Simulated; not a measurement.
# Ru: a changed input and its effect

System: Ru (P6₃/mmc, 2 atoms in the cell).
Method of the first run: DFT PBE, scalar-relativistic, plane waves, PAW, PAW set soft_1, no spin polarisation.

The structure derives from an entry of the Crystallography Open Database. Text and figures count atoms from 1; the logs count them from 0 in places.

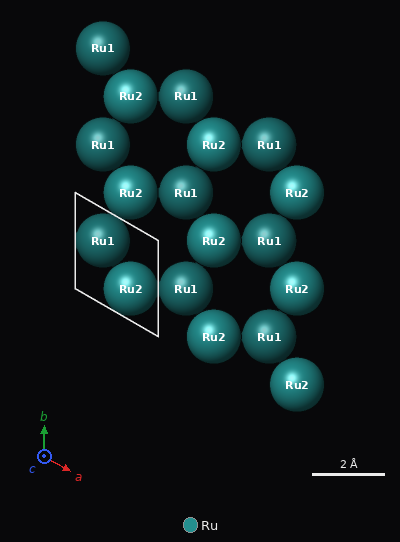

Fig. 1: The structure (spheres-only view of the cell of the calculation, repeated 3 × 3 × 1, along the c axis; atoms are numbered from 1 in the order of the input). An atom can appear more than once, as a periodic image.

## The input, the first run
```yaml
crystal:
  lattice:
    - [2.7057993342, 0.0, 0.0]
    - [-1.3528996671, 2.343290961, 0.0]
    - [0.0, 0.0, 4.2819]
  atoms:
    - { symbol: Ru, position: [0.3333333333, 0.6666666667, 0.25] }
    - { symbol: Ru, position: [0.6666666667, 0.3333333333, 0.75] }
basis:
  ecutwfc: 420
kpoints:
  mp_grid: { grid: [9, 9, 4] }
hamiltonian:
  xc: pbe
  pseudopotentials: { kind: paw, paw: { folder: soft_1 } }
scf:
  occupations: { method: gaussian, width: 0.1 }
output:
  forces: true
  stress: true
  eigenvalues: true
```

Launched with:
```bash
dft run input.yaml --threads 8 --pin off --max-ram 22528MiB --backend cpu --events-out ev --progress --plain --runs-dir out
```

Hardware: 8 threads of Arm Neoverse N1, 98 GiB of memory available, shared host.

## Output, shortened to warnings, some set-up lines, iterations and results (the first run)
```
Basis set: ecut = 420 eV, 537 PW (Γ), exchange–correlation on 40×40×60 points (8 copies of the dense FFT grid, shifted against one another)
Symmetry: 24 space group operations
k-points: 36 of 324
Initial density: superposition of atomic densities (chi_scale 0.1, normalization cell)
[...]
SCF iter   1: F=—  HF=-11758.710308 eV  |F-HF|=—  |Δ(HF+E_count)|=         —  Δρ=1.23e-1  dr2=3.99e0  ethr=3.10e-3  ⟨swp⟩=5.1  Hψ=2829  notcnv=0
SCF iter   2: F=—  HF=-11757.478369 eV  |F-HF|=—  |Δ(HF+E_count)|=    1.23e0  Δρ=2.69e-2  dr2=9.24e-2  ethr=3.10e-3  ⟨swp⟩=2.1  Hψ=1603  notcnv=0  defer=7
SCF iter   3: F=—  HF=-11757.457787 eV  |F-HF|=—  |Δ(HF+E_count)|=   2.06e-2  Δρ=1.01e-2  dr2=1.06e-2  ethr=2.89e-4  ⟨swp⟩=1.0  Hψ=785  notcnv=0  defer=7
SCF iter   4: F=—  HF=-11757.455541 eV  |F-HF|=—  |Δ(HF+E_count)|=   2.25e-3  Δρ=4.06e-4  dr2=1.10e-5  ethr=3.32e-5  ⟨swp⟩=1.6  Hψ=948  notcnv=0  defer=7
SCF iter   5: F=—  HF=-11757.455541 eV  |F-HF|=—  |Δ(HF+E_count)|=   1.48e-7  Δρ=1.24e-4  dr2=8.49e-7  ethr=3.42e-8  ⟨swp⟩=2.0  Hψ=1234  notcnv=0  defer=7
SCF iter   6: F=-11757.455541 eV  HF=-11757.455541 eV  |F-HF|=1.71e-8  |Δ(HF+E_count)|=   3.01e-7  Δρ=1.39e-5  dr2=2.40e-8  ethr=3.13e-10  ⟨swp⟩=5.8  Hψ=3194  notcnv=0
SCF 1 converged in 6 iterations: F = -11757.455541 eV  dr2 = 2.40e-8
SCF converged after 6 iterations
Free energy (F): -11757.455541 eV
Harris-Foulkes:  -11757.455541 eV  (|F-HF|=1.71e-8)
Internal energy: -11757.444456 eV  (E = F + TS)
E sigma→0 (E₀):  -11757.449999 eV
Entropy (-TS):   -0.011085 eV (-5.542 meV/atom)
Fermi energy:    23.502434 eV
--- Per-component energies (eV) ---
  E_band       = -112.384597
  E_kinetic    = 920.766656
  E_local      = -2539.055680  (includes V_loc(G=0)·N_el)
  E_nonlocal   = 824.868576
  E_hartree    = 841.697476
  E_xc         = -340.323808
  E_vxc        = -430.407455  (∫ρ·V_xc dr)
  E_paw        = -7002.942912  (= ΣΔE_a)
  E_vpaw       = -571.951247  (= ΣTr[D̂ρ^β])
  E_aug_tail   = 0.001248  (compensation charges beyond the density's cutoff)
  E_ewald      = -4462.456013
  E_smearing   = -0.011085  (= −TS)
  E_closure    = 0.000000  (closes the sum)
  Σ components = -11757.455541   (vs F -11757.455541, Δ=0.00e0)
--- Forces (eV/Å), atoms counted from 1 ---
  atom   1  Ru    -0.00000000     0.00000000     0.00000000
  atom   2  Ru    -0.00000000    -0.00000000     0.00000000
  max |Σ_I F_I| component: 1.39e-17 eV/Å
--- Stress (GPa, compression-positive) ---
        5.475249      -0.000000       0.000000
        0.000000       5.475249       0.000000
        0.000000       0.000000       2.958484
  P = ⅓ Tr σ = 4.6363 GPa (46.363 kbar)
```

The input of the second run differs as follows (lines with − go, lines with + come):
```diff
-    - [2.7057993342, 0.0, 0.0]
-    - [-1.3528996671, 2.343290961, 0.0]
-    - [0.0, 0.0, 4.2819]
+    - [2.7197977462, 0.0, 0.0]
+    - [-1.3598988731, 2.3554139414, 0.0]
+    - [0.0, 0.0, 4.2966597636]
-  mp_grid: { grid: [9, 9, 4] }
+  mp_grid: { grid: [18, 18, 10] }
+  initial_density: { chi_scale: 0.3 }
+  mixing: { preconditioner: kerker }
```

Predict how the results change.

With the same functional and potentials, the second run lies 7.5 meV per atom lower (other lines of the input change too). The pressure goes from 4.64 to 0.01 GPa. The volume per atom goes from 13.57 to 13.76 Å³. The SCF takes 7 iterations against 6. The irreducible k-points go from 36 to 222.

## Output, shortened to warnings, some set-up lines, iterations and results (the second run)
```
Basis set: ecut = 420 eV, 537 PW (Γ), exchange–correlation on 40×40×60 points (8 copies of the dense FFT grid, shifted against one another)
Symmetry: 24 space group operations
k-points: 222 of 3240
Initial density: superposition of atomic densities (chi_scale 0.3, normalization cell)
[...]
SCF iter   1: F=—  HF=-11758.730212 eV  |F-HF|=—  |Δ(HF+E_count)|=         —  Δρ=1.22e-1  dr2=3.97e0  ethr=3.10e-3  ⟨swp⟩=5.0  Hψ=17325  notcnv=0
SCF iter   2: F=—  HF=-11757.671315 eV  |F-HF|=—  |Δ(HF+E_count)|=    1.06e0  Δρ=5.32e-2  dr2=7.14e-1  ethr=3.10e-3  ⟨swp⟩=2.4  Hψ=9464  notcnv=0  defer=49
SCF iter   3: F=—  HF=-11757.466394 eV  |F-HF|=—  |Δ(HF+E_count)|=   2.05e-1  Δρ=1.09e-2  dr2=1.33e-2  ethr=2.23e-3  ⟨swp⟩=2.0  Hψ=6925  notcnv=0  defer=49
SCF iter   4: F=—  HF=-11757.470511 eV  |F-HF|=—  |Δ(HF+E_count)|=   4.12e-3  Δρ=1.12e-3  dr2=2.20e-4  ethr=4.14e-5  ⟨swp⟩=2.3  Hψ=7122  notcnv=0  defer=49
SCF iter   5: F=—  HF=-11757.470542 eV  |F-HF|=—  |Δ(HF+E_count)|=   3.13e-5  Δρ=2.66e-4  dr2=1.05e-5  ethr=6.86e-7  ⟨swp⟩=2.6  Hψ=7863  notcnv=0  defer=49
SCF iter   6: F=—  HF=-11757.470519 eV  |F-HF|=—  |Δ(HF+E_count)|=   2.27e-5  Δρ=5.29e-5  dr2=5.73e-7  ethr=3.29e-8  ⟨swp⟩=3.0  Hψ=8077  notcnv=0  defer=49
SCF iter   7: F=-11757.470519 eV  HF=-11757.470519 eV  |F-HF|=9.33e-9  |Δ(HF+E_count)|=   6.27e-9  Δρ=1.17e-5  dr2=2.84e-8  ethr=3.13e-10  ⟨swp⟩=5.9  Hψ=19241  notcnv=0
SCF 1 converged in 7 iterations: F = -11757.470519 eV  dr2 = 2.84e-8
SCF converged after 7 iterations
Free energy (F): -11757.470519 eV
Harris-Foulkes:  -11757.470519 eV  (|F-HF|=9.33e-9)
Internal energy: -11757.461204 eV  (E = F + TS)
E sigma→0 (E₀):  -11757.465862 eV
Entropy (-TS):   -0.009315 eV (-4.658 meV/atom)
Fermi energy:    22.930898 eV
--- Per-component energies (eV) ---
  E_band       = -123.531217
  E_kinetic    = 919.589218
  E_local      = -2568.098732  (includes V_loc(G=0)·N_el)
  E_nonlocal   = 824.893582
  E_hartree    = 850.898236
  E_xc         = -339.892908
  E_vxc        = -429.822073  (∫ρ·V_xc dr)
  E_paw        = -7002.887505  (= ΣΔE_a)
  E_vpaw       = -571.884776  (= ΣTr[D̂ρ^β])
  E_aug_tail   = 0.001256  (compensation charges beyond the density's cutoff)
  E_ewald      = -4441.964350
  E_smearing   = -0.009315  (= −TS)
  E_closure    = -0.000000  (closes the sum)
  Σ components = -11757.470519   (vs F -11757.470519, Δ=0.00e0)
--- Forces (eV/Å), atoms counted from 1 ---
  atom   1  Ru     0.00000000     0.00000000     0.00000000
  atom   2  Ru     0.00000000    -0.00000000    -0.00000000
  max |Σ_I F_I| component: 0.00e0 eV/Å
--- Stress (GPa, compression-positive) ---
        0.011372      -0.000000      -0.000000
        0.000000       0.011372      -0.000000
       -0.000000      -0.000000       0.009889
  P = ⅓ Tr σ = 0.0109 GPa (0.109 kbar)
```

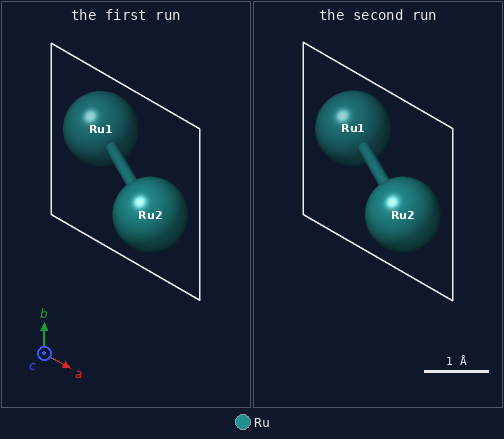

Fig. 2: The two input geometries at one scale (ball-and-stick view of the cell of the calculation, along the c axis). No atom moves by more than 0.005 Å relative to the cell. The drawn cell changes as follows: a = b 2.706 → 2.720 Å (+0.5 %), c 4.282 → 4.297 Å (+0.3 %); the volume changes by +1.4 %. Among the contacts that change: Ru1–Ru1 2.706 → 2.720 Å, Ru1–Ru2 2.650 → 2.661 Å.

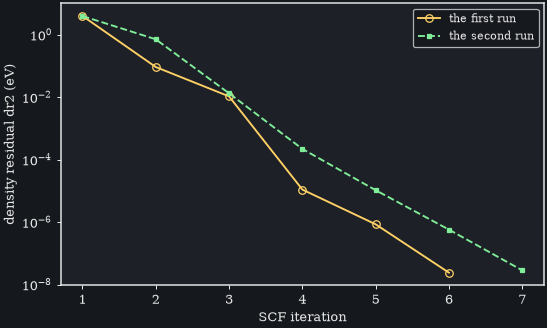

Fig. 3: Convergence of the two runs: density residual dr2 against the SCF iteration. The first run takes 6 iterations in all, and the second run takes 7.

## The two runs side by side

```csv
quantity,the first run,the second run
outcome,converged,converged
free energy per atom (eV),−5878.7278,−5878.7353
"energy per atom, smearing taken to zero (eV)",−5878.7250,−5878.7329
gap on the mesh (eV),0.00,0.00
pressure (GPa),4.64,0.01
volume per atom (Å³),13.57,13.76
largest force (eV/Å),0.000,0.000
SCF iterations,6,7
irreducible k-points,36,222
plane waves at Γ,537,537
wall time (shared host),0.62 s,1.7 s
```
